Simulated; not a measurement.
## The vacancy V_N in GaN (F-43m) at charge +2

Wanted: the geometry of V_N at charge +2 in GaN (F-43m), and the states that it brings. We take a cell of 54 host atoms with 1 N taken out.

Calculated with an electronic-structure code; plane-wave PAW DFT, r2SCAN; relaxation and single points of a defect supercell at fixed charge in a uniform background.

## (1) The starting structure

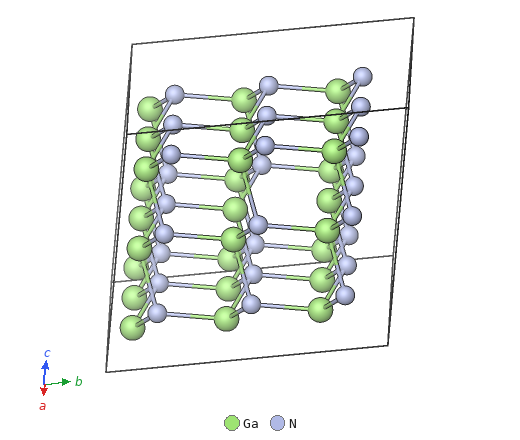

The starting structure, seen slightly off an axis (gallium green, nitrogen light blue).

The cell holds 53 atoms: 27 Ga and 26 N. Cell: a = 9.399 Å, b = 9.399 Å, c = 9.399 Å, α = 60.0°, β = 60.0°, γ = 60.0°. It derives from GaN (space group F-43m). Nearest the centre at fractional (0.417, 0.417, 0.417): Ga28 at 1.92 Å, Ga32 at 1.92 Å, Ga44 at 1.92 Å, Ga27 at 1.92 Å, N33 at 3.13 Å, N45 at 3.13 Å, N24 at 3.13 Å, N16 at 3.13 Å. The cell carries charge +2.

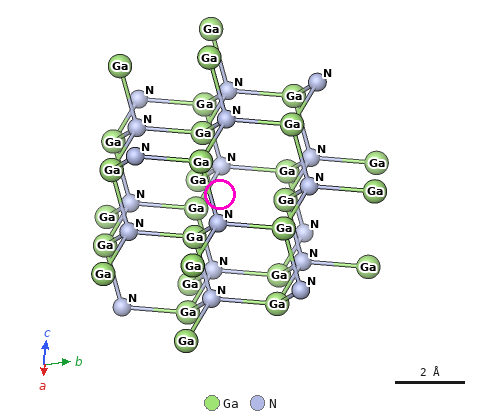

The atoms within 5 Å of the centre. A ring marks the centre wherever it is empty.

Structure file:

```xyz
53
Lattice="0.0000 6.6461 6.6461 6.6461 0.0000 6.6461 6.6461 6.6461 0.0000" Properties=species:S:1:pos:R:3 pbc="T T T"
Ga    0.0000    0.0000    0.0000
N     1.1077    1.1077    1.1077
Ga    2.2154    2.2154    0.0000
N     3.3230    3.3230    1.1077
Ga    4.4307    4.4307    0.0000
N     5.5384    5.5384    1.1077
Ga    2.2154    0.0000    2.2154
N     3.3230    1.1077    3.3230
Ga    4.4307    2.2154    2.2154
N     5.5384    3.3230    3.3230
Ga    6.6461    4.4307    2.2154
N     7.7538    5.5384    3.3230
Ga    4.4307    0.0000    4.4307
N     5.5384    1.1077    5.5384
Ga    6.6461    2.2154    4.4307
N     7.7538    3.3230    5.5384
Ga    8.8614    4.4307    4.4307
N     9.9691    5.5384    5.5384
Ga    0.0000    2.2154    2.2154
N     1.1077    3.3230    3.3230
Ga    2.2154    4.4307    2.2154
N     3.3230    5.5384    3.3230
Ga    4.4307    6.6461    2.2154
N     5.5384    7.7538    3.3230
Ga    2.2154    2.2154    4.4307
N     3.3230    3.3230    5.5384
Ga    4.4307    4.4307    4.4307
Ga    6.6461    6.6461    4.4307
N     7.7538    7.7538    5.5384
Ga    4.4307    2.2154    6.6461
N     5.5384    3.3230    7.7538
Ga    6.6461    4.4307    6.6461
N     7.7538    5.5384    7.7538
Ga    8.8614    6.6461    6.6461
N     9.9691    7.7538    7.7538
Ga    0.0000    4.4307    4.4307
N     1.1077    5.5384    5.5384
Ga    2.2154    6.6461    4.4307
N     3.3230    7.7538    5.5384
Ga    4.4307    8.8614    4.4307
N     5.5384    9.9691    5.5384
Ga    2.2154    4.4307    6.6461
N     3.3230    5.5384    7.7538
Ga    4.4307    6.6461    6.6461
N     5.5384    7.7538    7.7538
Ga    6.6461    8.8614    6.6461
N     7.7538    9.9691    7.7538
Ga    4.4307    4.4307    8.8614
N     5.5384    5.5384    9.9691
Ga    6.6461    6.6461    8.8614
N     7.7538    7.7538    9.9691
Ga    8.8614    8.8614    8.8614
N     9.9691    9.9691    9.9691
```

Screening for the image-charge correction: ε∞ = 6.00, ε0 = 10.56, computed on the host (DFPT, PBEsol, on the r2SCAN cell), and a cell off the functional's own equilibrium shifts the ionic part.

The relaxed host is scaled by −1.5 % along all axes; the dielectric constants are those of the unstrained host.

The cell's shortest repeat is 9.4 Å.

Spin is on, and the cell's moment is fixed at 1 μB.

## (2) Geometry, r2SCAN

Random displacements of about 0.05 Å break the site symmetry at the start, so that the relaxation can reach a distorted minimum if there is one. Forces are taken on a 2×2×2 shifted mesh. The cell holds 2 electrons fewer than the neutral one, with a uniform background that keeps it neutral on the whole. The electron count is odd, so at least one spin is unpaired; this run locks the moment at 1 μB.

Contents of qp2_M1.relax/input.yaml:

```yaml
crystal:
  lattice:
    - [0.0, 2.21536049, 2.21536049]
    - [2.21536049, 0.0, 2.21536049]
    - [2.21536049, 2.21536049, 0.0]
  atoms:
    - { symbol: Ga, position: [0.0, 0.0, 0.0] }
    - { symbol: "N", position: [0.25, 0.25, 0.25] }
  supercell: [3, 3, 3]
  defects: [{ vacancy: 27 }]
total_charge: 2
basis:
  ecutwfc: 500
  xc_grid: 2
hamiltonian:
  xc: r2scan
  pseudopotentials: { kind: paw, paw: { folder: soft_1 } }
kpoints:
  mp_grid: { grid: [2, 2, 2], shift: [0.5, 0.5, 0.5] }
magnetization:
  spin_polarized: true
  initial_magnetization: 1
  spin_locking: { lock_magnetization: hard }
scf:
  occupations: { method: fixed }
  max_iter: 80
output:
  forces: true
  charged_corrections: { epsilon: 6.0, static_epsilon: 10.56 }
relax:
  f_tol: 0.02
  max_steps: 80
  random_displacement: { amplitude: 0.05, seed: 5496 }
checkpoint:
  write: "../qp2_M1.relax.run"
  compress: false
  write_wavefunctions: true
  write_every: 100000
```

Launch:

```bash
$ dft run input.yaml --threads 8 --pin off --max-ram 15073MiB --backend cpu --events-out ev --progress --plain --runs-dir out
```

Numbers of over 12 decimals in the logs are rounded to 6 here.

The log of the run:

```text
[... repeated set-up lines and file paths are left out, and long positions are rounded to six places ...]
Warning: This run holds its total moment fixed (magnetization.spin_locking.lock_magnetization: hard) and mixes its density by anderson or broyden (scf.mixing.algorithm, typed or taken by auto). [...]
Engine: dft, aarch64-unknown-linux-gnu
Pseudopotentials: kind: paw
Pseudopotential: Ga, paw, valence charge 13, recommended cutoff 500 eV (meta_gga), soft_1/Ga.paw
Pseudopotential: N, paw, valence charge 5, recommended cutoff 500 eV (meta_gga), soft_1/N.paw
Functional definition: r2SCAN
  parameter k0 = 0.174
  parameter k1 = 0.065
  parameter a1 = 4.9479
  exchange = r2scan_x(k0 = k0, k1 = k1, a1 = a1)
  correlation = r2scan_c
Crystal: 53 atoms, lattice volume = 587.120 Å³
Basis set: ecut = 500 eV, 15009 PW (Γ), exchange–correlation on 144×144×144 points (8 copies of the dense FFT grid, shifted against one another)
Bands: 293, of which v1, the nominal top of the filled ones, is band 240 counted from 1 (239 counted from 0)
Symmetry: 1 space group operations
k-points: 4 of 8 (time reversal used)
Non-local potential: Ga, projectors of the file, l = 0: 2, l = 1: 2, l = 2: 3, l = 3: 1
Non-local potential: N, projectors of the file, l = 0: 2, l = 1: 2, l = 2: 1
PAW form: soft (Blöchl's): semilocal exchange-correlation on the pseudo side does not see the compensation charge
PAW frozen core: Ga, regenerated for the run's functional (the file was generated under x = pbe(κ = 0.804, μ = 0.219515), c = pbe(β = 0.066725))
PAW frozen core: N, regenerated for the run's functional (the file was generated under x = pbe(κ = 0.804, μ = 0.219515), c = pbe(β = 0.066725))
PAW one-centre angular grid: Ga, 590 points (default); XC on 160 Gauss nodes
PAW one-centre angular grid: N, 302 points (default); XC on 160 Gauss nodes
Initial density: superposition of atomic densities (chi_scale 0.1, normalization cell, long waves kept (reshape's long-wave potential 0.22 eV rms))
Starting moments: Σ|m| = 1 μB on 53 of 53 sites
Initial wavefunctions: pseudopotential atomic-orbital guess
Functional: x = r2scan, c = r2scan; τ floored in thin density (d = 2e-4 eV/Å³)
SCF iter   1: F=—  HF=-112411.097992 eV  |F-HF|=—  |Δ(HF+E_count)|=         —  Δρ=6.72e-2 (↑6.47e-2 ↓6.72e-2)  dr2=7.82e1  dr2_τ=2.05e0  dr2_m=5.39e-2  M=1.000 μB ∫|m|=1.046 μB  β_m=1.20  ethr=3.10e-3  ⟨swp⟩=4.0  Hψ=6166  notcnv=0  defer=394
preconditioner: auto → Resta (q_TF=auto, 2.637 Å⁻¹)  ε∞=4.4  [insulator: Δε(μ)=0.318 eV  Ē_g=18.295 eV  n_scr=168 (ndim 8)  ℏωp=33.5 eV  f_vac=0.000  ε∞_Penn≈4.4]
spin=Collinear: Resta preconditioning applied to the charge; magnetization (m = ρ↑ − ρ↓) channel mixes plain (no charge-response kernel on spin).
SCF iter   2: F=—  HF=-112396.772821 eV  |F-HF|=—  |Δ(HF+E_count)|=    1.43e1  Δρ=4.17e-2 (↑4.17e-2 ↓4.09e-2)  dr2=2.76e1  dr2_τ=1.08e-1  dr2_m=3.37e-3  M=1.000 μB ∫|m|=1.111 μB  β_m=1.20  ethr=3.10e-3  ⟨swp⟩=2.0  Hψ=4498  notcnv=0  defer=395  κ⁻¹=1.0e0(r=1)
SCF iter   3: F=—  HF=-112393.633927 eV  |F-HF|=—  |Δ(HF+E_count)|=    3.14e0  Δρ=1.82e-2 (↑1.72e-2 ↓1.82e-2)  dr2=4.39e0  dr2_τ=2.55e-2  dr2_m=2.55e-2  M=1.000 μB ∫|m|=1.164 μB  β_m=1.20  ethr=3.10e-3  ⟨swp⟩=2.6  Hψ=3789  notcnv=0  defer=405  κ⁻¹=7.5e-2(r=2)
SCF iter   4: F=—  HF=-112393.444384 eV  |F-HF|=—  |Δ(HF+E_count)|=   1.90e-1  Δρ=1.10e-2 (↑1.10e-2 ↓1.10e-2)  dr2=1.96e0  dr2_τ=1.29e-2  dr2_m=4.03e-3  M=1.000 μB ∫|m|=1.204 μB  β_m=1.20  ethr=9.17e-4  ⟨swp⟩=2.0  Hψ=2676  notcnv=0  defer=410  κ⁻¹=1.3e-2(r=3)
SCF iter   5: F=—  HF=-112393.230554 eV  |F-HF|=—  |Δ(HF+E_count)|=   2.14e-1  Δρ=3.34e-3 (↑3.20e-3 ↓3.34e-3)  dr2=1.84e-1  dr2_τ=2.62e-3  dr2_m=1.34e-2  M=1.000 μB ∫|m|=1.275 μB  β_m=1.20  ethr=4.09e-4  ⟨swp⟩=2.4  Hψ=3024  notcnv=0  defer=408  κ⁻¹=2.7e-3(r=4)
SCF iter   6: F=—  HF=-112393.289897 eV  |F-HF|=—  |Δ(HF+E_count)|=   5.93e-2  Δρ=2.69e-3 (↑2.22e-3 ↓2.69e-3)  dr2=1.02e-1  dr2_τ=6.92e-4  dr2_m=3.27e-3  M=1.000 μB ∫|m|=1.221 μB  β_m=1.20  ethr=3.84e-5  ⟨swp⟩=2.1  Hψ=3931  notcnv=0  defer=412  κ⁻¹=1.1e-3(r=5)
SCF iter   7: F=—  HF=-112393.312788 eV  |F-HF|=—  |Δ(HF+E_count)|=   2.29e-2  Δρ=1.74e-3 (↑1.74e-3 ↓1.59e-3)  dr2=3.39e-2  dr2_τ=2.51e-4  dr2_m=3.34e-4  M=1.000 μB ∫|m|=1.191 μB  β_m=1.20  ethr=2.13e-5  ⟨swp⟩=2.6  Hψ=3739  notcnv=0  defer=412  κ⁻¹=4.0e-4(r=6)
SCF iter   8: F=—  HF=-112393.329303 eV  |F-HF|=—  |Δ(HF+E_count)|=   1.65e-2  Δρ=1.07e-3 (↑9.38e-4 ↓1.07e-3)  dr2=1.10e-2  dr2_τ=7.55e-5  dr2_m=1.48e-4  M=1.000 μB ∫|m|=1.185 μB  β_m=1.20  ethr=7.08e-6  ⟨swp⟩=3.0  Hψ=3942  notcnv=0  defer=412  κ⁻¹=1.3e-4(r=7)
SCF iter   9: F=—  HF=-112393.333572 eV  |F-HF|=—  |Δ(HF+E_count)|=   4.27e-3  Δρ=5.50e-4 (↑5.50e-4 ↓5.09e-4)  dr2=3.04e-3  dr2_τ=1.71e-5  dr2_m=1.74e-5  M=1.000 μB ∫|m|=1.189 μB  β_m=1.20  ethr=2.30e-6  ⟨swp⟩=2.0  Hψ=3140  notcnv=0  defer=412  κ⁻¹=4.6e-5(r=8)
SCF iter  10: F=—  HF=-112393.333721 eV  |F-HF|=—  |Δ(HF+E_count)|=   1.50e-4  Δρ=1.16e-4 (↑1.03e-4 ↓1.16e-4)  dr2=1.82e-4  dr2_τ=2.39e-6  dr2_m=8.85e-6  M=1.000 μB ∫|m|=1.189 μB  β_m=1.20  ethr=6.35e-7  ⟨swp⟩=2.1  Hψ=3001  notcnv=0  defer=412  κ⁻¹=1.7e-5(r=8)
SCF iter  11: F=—  HF=-112393.333830 eV  |F-HF|=—  |Δ(HF+E_count)|=   1.09e-4  Δρ=8.03e-5 (↑6.69e-5 ↓8.03e-5)  dr2=5.43e-5  dr2_τ=6.41e-7  dr2_m=2.06e-6  M=1.000 μB ∫|m|=1.189 μB  β_m=1.20  ethr=3.80e-8  ⟨swp⟩=2.0  Hψ=3722  notcnv=0  defer=412  κ⁻¹=1.6e-5(r=8)
SCF iter  12: F=—  HF=-112393.333968 eV  |F-HF|=—  |Δ(HF+E_count)|=   1.37e-4  Δρ=4.15e-5 (↑4.15e-5 ↓4.15e-5)  dr2=1.22e-5  dr2_τ=1.45e-7  dr2_m=8.53e-8  M=1.000 μB ∫|m|=1.189 μB  β_m=1.20  ethr=1.13e-8  ⟨swp⟩=2.0  Hψ=3860  notcnv=0  defer=412  κ⁻¹=3.2e-6(r=8)
SCF iter  13: F=—  HF=-112393.334021 eV  |F-HF|=—  |Δ(HF+E_count)|=   5.34e-5  Δρ=2.29e-5 (↑2.29e-5 ↓2.29e-5)  dr2=4.84e-6  dr2_τ=4.50e-8  dr2_m=5.05e-8  M=1.000 μB ∫|m|=1.189 μB  β_m=1.20  ethr=2.09e-9  ⟨swp⟩=3.0  Hψ=6208  notcnv=0  κ⁻¹=1.9e-5(r=8)
SCF iter  14: F=-112393.334034 eV  HF=-112393.334033 eV  |F-HF|=6.45e-7  |Δ(HF+E_count)|=   1.16e-5  Δρ=1.15e-5 (↑1.10e-5 ↓1.15e-5)  dr2=1.51e-6  dr2_τ=9.02e-9  dr2_m=1.19e-8  M=1.000 μB ∫|m|=1.189 μB  ethr=1.01e-9  ⟨swp⟩=3.0  Hψ=6173  notcnv=0
SCF 1 converged in 14 iterations: F = -112393.334034 eV  dr2 = 1.51e-6
  greatest PAW one-centre occupation: 0.994 electrons in one spin orbital (limit 2), on the Ga atom at site 41 (counted from 0), in its partial waves of l = 2
relax step   1: F+E_penalty+E_count = -112393.33403369 eV  Δ(F+E_penalty+E_count) = +0.000e0 eV  max|allowed force component| = 1.658e0 eV/Å  Δτ_max = 0.0000 Å  (14 SCF iters, dr2 threshold 1.00e-5 eV, accepted)
[...]
SCF iter   3: F=—  HF=-112395.135104 eV  |F-HF|=—  |Δ(HF+E_count)|=   5.61e-5  Δρ=1.12e-4 (↑1.10e-4 ↓1.12e-4)  dr2=9.55e-5  dr2_τ=2.20e-7  dr2_m=1.25e-7  M=1.000 μB ∫|m|=1.076 μB  β_m=1.20  ethr=6.70e-8  ⟨swp⟩=2.0  Hψ=2999  notcnv=0  defer=391  κ⁻¹=9.5e-2(r=2)
SCF iter   4: F=—  HF=-112395.135075 eV  |F-HF|=—  |Δ(HF+E_count)|=   2.92e-5  Δρ=1.60e-5 (↑1.60e-5 ↓1.55e-5)  dr2=4.65e-6  dr2_τ=2.37e-8  dr2_m=3.44e-8  M=1.000 μB ∫|m|=1.076 μB  β_m=1.20  ethr=1.99e-8  ⟨swp⟩=2.0  Hψ=3849  notcnv=0  defer=394  κ⁻¹=4.2e-3(r=3)
SCF iter   5: F=—  HF=-112395.135080 eV  |F-HF|=—  |Δ(HF+E_count)|=   4.59e-6  Δρ=9.70e-6 (↑9.70e-6 ↓9.59e-6)  dr2=2.23e-6  dr2_τ=7.43e-9  dr2_m=8.86e-9  M=1.000 μB ∫|m|=1.076 μB  β_m=1.20  ethr=9.71e-10  ⟨swp⟩=2.0  Hψ=3594  notcnv=0  defer=396  κ⁻¹=1.1e-3(r=4)
SCF iter   6: F=—  HF=-112395.135082 eV  |F-HF|=—  |Δ(HF+E_count)|=   2.22e-6  Δρ=5.12e-6 (↑4.88e-6 ↓5.12e-6)  dr2=5.81e-7  dr2_τ=2.38e-9  dr2_m=6.13e-9  M=1.000 μB ∫|m|=1.076 μB  β_m=1.20  ethr=4.65e-10  ⟨swp⟩=2.0  Hψ=3832  notcnv=0  defer=396  κ⁻¹=2.3e-4(r=5)
SCF iter   7: F=—  HF=-112395.135082 eV  |F-HF|=—  |Δ(HF+E_count)|=   1.06e-7  Δρ=1.76e-6 (↑1.60e-6 ↓1.76e-6)  dr2=6.14e-8  dr2_τ=3.43e-10  dr2_m=1.76e-9  M=1.000 μB ∫|m|=1.076 μB  β_m=1.20  ethr=2.09e-11  ⟨swp⟩=1.9  Hψ=6477  notcnv=0  κ⁻¹=9.6e-5(r=6)
SCF iter   8: F=-112395.135082 eV  HF=-112395.135082 eV  |F-HF|=5.92e-8  |Δ(HF+E_count)|=   1.66e-9  Δρ=8.74e-7 (↑8.74e-7 ↓8.59e-7)  dr2=1.38e-8  dr2_τ=6.45e-11  dr2_m=9.66e-11  M=1.000 μB ∫|m|=1.076 μB  ethr=1.28e-11  ⟨swp⟩=3.0  Hψ=5997  notcnv=0
SCF 6 converged in 8 iterations: F = -112395.135082 eV  dr2 = 1.38e-8
relax step   6: F+E_penalty+E_count = -112395.13508213 eV  Δ(F+E_penalty+E_count) = -2.369e-4 eV  max|allowed force component| = 7.423e-3 eV/Å  Δτ_max = 0.0057 Å  (8 SCF iters, accepted)
NSCF: frozen V_eff on 4 k-points
the band table was solved once a step of the walk had ended and its energy, with any forces and stress, was formed, with the checks that follow a solve (9056 applications of the Hamiltonian). They found nothing against the state; [...]
iter 1 solved again at ethr=2.89e-12 eV; its pass at ethr=3.10e-3 eV (dr2=1.39e-8 eV) is discarded
SCF iter   1: F=—  HF=-112395.135082 eV  |F-HF|=—  |Δ(HF+E_count)|=         —  Δρ=8.74e-7 (↑8.74e-7 ↓8.59e-7)  dr2=1.38e-8  dr2_τ=6.45e-11  dr2_m=9.66e-11  M=1.000 μB ∫|m|=1.076 μB  β_m=1.20  ethr=2.89e-12  ⟨swp⟩=2.1  Hψ=8406  notcnv=0
SCF iter   2: F=-112395.135082 eV  HF=-112395.135082 eV  |F-HF|=3.29e-8  |Δ(HF+E_count)|=   3.33e-8  Δρ=6.83e-7 (↑6.72e-7 ↓6.83e-7)  dr2=7.84e-9  dr2_τ=3.27e-11  dr2_m=6.32e-12  M=1.000 μB ∫|m|=1.076 μB  ethr=2.88e-12  ⟨swp⟩=2.6  Hψ=4428  notcnv=0
SCF 7 converged in 2 iterations: F = -112395.135082 eV  dr2 = 7.84e-9
NSCF: frozen V_eff on 4 k-points
the band table was solved once a step of the walk had ended and its energy, with any forces and stress, was formed, with the checks that follow a solve (6987 applications of the Hamiltonian). They found nothing against the state; [...]
SCF converged after 2 iterations
Stability not checked: this state was not tested for a lower state beside it, because the mixer in use, unlike msr1, does not test its closes by its own steps (another_mixer; see scf.mixing.algorithm and scf.lower_state_search)
Magnetization: 1.0000 μB (240.0000 up, 239.0000 down)
Absolute magnetization: 1.0806 μB (∫|ρ↑−ρ↓|, with the PAW one-centre terms)
Spin contamination: 0.0028 ħ² per cell (⟨S²⟩ above its minimum at these occupations)
Per-site moments (μB) at R_I (Å): [(5.740425252203191e-5, 0.790150), (0.00211085, 0.789582), (0.00245686, 0.789617), [... 50 left out ...]
Free energy (F): -112395.135082 eV
Harris-Foulkes:  -112395.135082 eV  (|F-HF|=3.29e-8)
Internal energy: -112395.135082 eV  (E = F + TS)
E sigma→0 (E₀):  -112395.135082 eV
Fermi energy:    9.972092 (↑ 9.972092, ↓ 9.883572) eV
--- Per-component energies (eV) ---
  E_band       = -201.475076
  E_kinetic    = 6384.711122
  E_local      = -37763.587486  (includes V_loc(G=0)·N_el)
  E_nonlocal   = -1470.670124
  E_hartree    = 24155.580469
  E_xc         = -3066.419209
  E_vxc        = -3692.864066  (∫ρ·V_xc dr)
  E_paw        = -57680.948313  (= ΣΔE_a)
  E_vpaw       = -12170.976648  (= ΣTr[D̂ρ^β])
  E_aug_tail   = 0.000327  (compensation charges beyond the density's cutoff)
  E_vtau       = 200.752622  (kinetic-family band-sum trace: ∫τ·v_τ [+ j·A + Jᵃ·Aᵃ] dr)
  E_ewald      = -42935.400420
  E_core_change = -18.401449  (= ΣΔE_core)
  E_smearing   = -0.000000  (= −TS)
  E_closure    = 0.000000  (closes the sum)
  E_deformation_potential = 37.478406  (in the stress; not in F)
  Σ components = -112395.135082   (vs F -112395.135082, Δ=0.00e0)
--- Forces (eV/Å), atoms counted from 1 ---
  atom   1  Ga     0.00094511     0.00030127     0.00090226
  atom   2  N      0.00080863     0.00121657    -0.00050780
  [... 9 atoms left out ...]
  atom  12  N     -0.00022176    -0.00224115    -0.00089261
  [... 3 atoms left out ...]
  atom  16  N      0.00054790    -0.00227490    -0.00264305
  [... 10 atoms left out ...]
  atom  27  Ga    -0.00081050     0.00055287     0.00549035
  atom  28  Ga     0.00226472     0.00514535    -0.00570140
  atom  29  N     -0.00069518     0.00077815     0.00113171
  [... 2 atoms left out ...]
  atom  32  Ga    -0.00470886    -0.00229583     0.00258989
  atom  33  N     -0.00032173    -0.00029479     0.00166930
  [... 5 atoms left out ...]
  atom  39  N     -0.00098105    -0.00065577     0.00220887
  [... 4 atoms left out ...]
  atom  44  Ga     0.00185703    -0.00653604    -0.00196563
  atom  45  N      0.00087328     0.00046075     0.00062237
  [... 8 atoms left out ...]
  max |Σ_I F_I| component: 4.06e-3 eV/Å
--- Charged-cell corrections in eV (Makov–Payne, q = +2.000 e, ε = 10.560) ---
  F (periodic)     = -112395.135082  (uncorrected; the corrections below are reported, never added to it)
  E_corr1          = +0.940694  (monopole, q²α_M/2εL)
  F Makov-Payne    = -112394.194388  (F + E_corr1; no measured alignment; for a localised charge, not one spread in a band: unchecked)
  no potential alignment in this run, which stands beside a crystal: run the host's input off dft write-host-input, and read the two finished runs by dft place-levels (neither reads a slab, a wire or a sheet, whose cell leaves a vacuum)
--- Band table (eV; the first three rows and the last of 8) ---
  k-point 0 ↑: bands = ["-7.1021", "-6.6223", "-6.4600", "-6.4590", [... 285 left out ...] "19.4748", "19.6037", "19.8397", "20.3706"]
  k-point 1 ↑: bands = ["-6.9108", "-6.7491", "-6.6000", "-6.5341", [... 285 left out ...] "19.4130", "19.4326", "19.9458", "20.0116"]
  [... further k-points left out ...]
--- Relaxed structure (6 steps of the walk, 6 accepted, 0 SCFs on fresh bases) ---
  F+E_penalty+E_count = -112395.13508213 eV   max|allowed force component| = 7.423e-3 eV/Å
  atoms:
    - { symbol: Ga, position: [-5.8972602703560905e-6, -0.001074, -0.000812] }
    - { symbol: N, position: [0.083624, 0.082575, 0.082792] }
    [... 9 atoms left out ...]
    - { symbol: N, position: [0.083724, 0.417079, 0.747417] }
    [... 3 atoms left out ...]
    - { symbol: N, position: [0.083696, 0.747204, 0.417324] }
    [... 10 atoms left out ...]
    - { symbol: Ga, position: [0.327435, 0.326354, 0.326611] }
    - { symbol: Ga, position: [0.327391, 0.326353, 0.685204] }
    - { symbol: N, position: [0.418150, 0.417104, 0.747420] }
    [... 2 atoms left out ...]
    - { symbol: Ga, position: [0.327300, 0.685228, 0.326512] }
    - { symbol: N, position: [0.418159, 0.747188, 0.417363] }
    [... 5 atoms left out ...]
    - { symbol: N, position: [0.748282, 0.082575, 0.417342] }
    [... 4 atoms left out ...]
    - { symbol: Ga, position: [0.686508, 0.326157, 0.326406] }
    - { symbol: N, position: [0.748302, 0.417077, 0.417327] }
    [... 8 atoms left out ...]
```

It took 8.5 min on 8 threads of Arm Neoverse V1, shared host; peak memory 9.2 GiB.

(Continued in part 2 of 2.)

[Logs are printed without paths, hosts, clocks, repeated set-up lines and the standing remarks that a program may print on its own settings, such as how far it seeks lower states.]

[Hosts, paths, dates, database ids (printed as entryN), source tags and the programs' standing remarks are cut or masked in the printed files.]

[A defect's name tells the site on which it was built; relaxed atoms can leave that site.]

[For some hosts the program warned that the k-mesh of the response run may be too coarse for force constants and the static dielectric constant; such warnings are not shown here.]
